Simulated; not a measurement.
# Single-point calculation, with input and output: CH3AlS

- system: CH3AlS, SMILES [CH2]1[AlH][S]1
- method: RKS wB97M-V/aug-pcseg-2

Some settings of this run were made unusual or wrong on purpose. The geometry comes from this level: PBE0-D4/def2-TZVP.

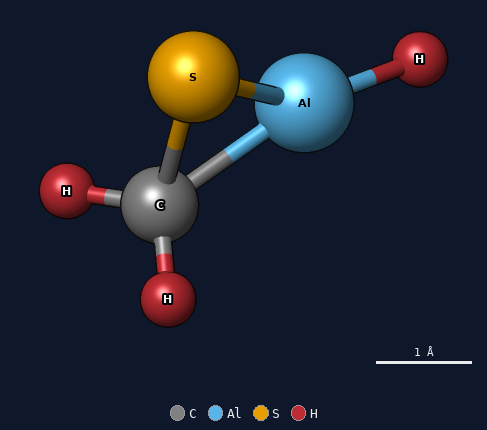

*The structure (ball-and-stick view, seen at a tilt). Sticks mark near contacts.*

### Input file
```yaml
crystal:
  periodic: [false, false, false]
  atoms:
    - {symbol: C, position_ang: [-0.232493, -0.185651, -0.764286]}
    - {symbol: Al, position_ang: [0.239766, 0.501582, 0.957014]}
    - {symbol: S, position_ang: [0.528854, -1.511881, 0.378437]}
    - {symbol: H, position_ang: [-1.254360, -0.440929, -1.033998]}
    - {symbol: H, position_ang: [0.382441, -0.029699, -1.647268]}
    - {symbol: H, position_ang: [0.377894, 1.602579, 2.064003]}
basis:
  gaussian: {orbitals: aug-pcseg-2, final_grid: {core_spheres: 1, valence_spheres: 1, degree: 1}}
hamiltonian: {xc: {name: wB97M-V}}
```

Hardware: 2 threads of Arm Neoverse V1, 23 GiB of memory available, shared host.

Run as:
```bash
dft run in.yaml --threads 2 --pin off --events-out ev --progress --plain --max-ram 4352MiB
```

### The program's output
```
Functional definition: wB97M-V
  name "wB97M-V"
  cite "Mardirossian & Head-Gordon, J. Chem. Phys. 144, 214110 (2016) doi:10.1063/1.4952647"
  cite "Becke, J. Chem. Phys. 107, 8554 (1997) doi:10.1063/1.475007"
  cite "Vydrov & Van Voorhis, J. Chem. Phys. 133, 244103 (2010) doi:10.1063/1.3521275"
  # Of w^i u^j: cxij and so on, Table III.
  parameter omega = 0.3/bohr
  parameter cx = 0.15
  parameter cx01 = 1.007
  parameter cx10 = 0.259
  parameter css00 = 0.443
  parameter css04 = -1.437
  parameter css10 = -4.535
  parameter css20 = -3.390
  parameter css43 = 4.278
  parameter cos00 = 1.000
  parameter cos10 = 1.358
  parameter cos20 = 2.924
  parameter cos21 = -8.812
  parameter cos60 = -1.390
  parameter cos61 = 9.142
  parameter b = 6.0
  parameter c = 0.01
  gx(w, u) = 1 - cx + cx01*u + cx10*w
  gss(w, u) = css00 + css04*u^4 + css10*w + css20*w^2 + css43*w^4*u^3
  gos(w, u) = cos00 + cos10*w + (cos20 + cos21*u)*w^2 + (cos60 + cos61*u)*w^6
  exchange = spin_sum(e_x_unif_sr(omega)*gx(b97_w, b97_u_x)) + cx*exact_x_sr(omega) + exact_x_lr(omega)
  correlation = spin_sum(e_c_pw_mod_same_spin*gss(b97_w, b97_u_same))
      + integral(e_c_pw_mod_opposite_spin*gos(b97_w_opposite, b97_u_opposite)) + vv10(b, c)
1030 factors; their error is unknown
411 factors; integrals over basis functions are off by at most 2.2e-5 eV
mean field evaluation 1: about -18513.0670 eV, gradient 4.1e1 eV
mean field evaluation 2: about -18513.7485 eV, gradient 3.7e1 eV
mean field evaluation 4: about -18517.3248 eV, gradient 1.4e0 eV
mean field evaluation 8: about -18524.4125 eV, gradient 1.5e1 eV
mean field evaluation 16: about -18547.1728 eV, gradient 4.6e1 eV
a density is far from that of the atoms, so the factors are made again for it
1604 factors; integrals over basis functions are off by at most 7.8e-4 eV
443 factors; integrals over basis functions are off by at most 2.2e-5 eV
mean field evaluation 32: about -18517.1842 eV, gradient 3.6e0 eV
mean field -18566.06841609 eV, -682.2904297583 hartree, gradient 2.1e-5 eV, S^2 0.000000; 0 other end points of the search recorded, 0 dependent functions left out
reference -18566.06845531 eV, -682.2904311995 hartree; 19, 19 occupied and 196, 196 virtual orbitals, 1604 factors
Total energy: -18566.06845531 eV, -682.2904311995 hartree
```

### Outcome

```csv
quantity,value
outcome,converged
total energy,−18566.0685 eV
SCF solution under orbital rotations,stable
wall time,66 s (CPU time 2.2 min)
peak memory,0.78 GiB
```

### Diagnosis

This input holds a deliberate fault: grid. The run converged all the same; its numbers are those of the faulty input and shouldn't be used.
